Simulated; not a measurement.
# CoO: how its magnetic order melts

CoO, tetragonal, space group I4/mmm (No. 139), a = 3.016 Å and c = 4.214 Å. Exchange couplings were computed with PBEsol+U (a plane-wave cutoff of 420 eV and 14 × 7 × 14 k-points for the magnetic cell of 4 atoms), with U = 3.5 eV on Co d, in the antiferromagnetic state. A classical Heisenberg model with these couplings (pairs out to 8.5 Å, 640 spins in a periodic cell) was then sampled by Monte Carlo. The order parameter is 1 when all spins follow the pattern of the state that the couplings come from.

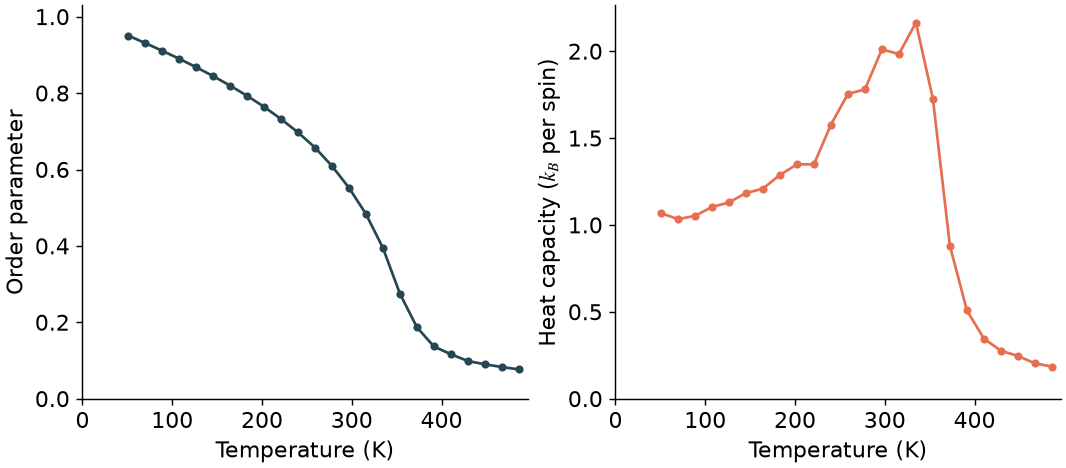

The heat capacity is highest at 335 K, and the order parameter falls through one half at 311 K. Mean-field theory with the same couplings gives 423 K, 26 % more: it leaves out fluctuations, and the small cell moves the peak down by a few per cent too. Above the transition the order parameter doesn't drop to zero, because the cell holds only 640 spins. This is the order of the calculation; it isn't set against experiment here.

Cost of the run (SCF, exchange couplings and bands, from a saved state, PBEsol+U, spin-polarised, CoO, 4 atoms, k-mesh 14×7×14, cutoff 420 eV): 13 min of wall time on 4 threads of Intel Xeon 6975P-C (Granite Rapids), shared host. The earlier runs whose files it reads are not counted.
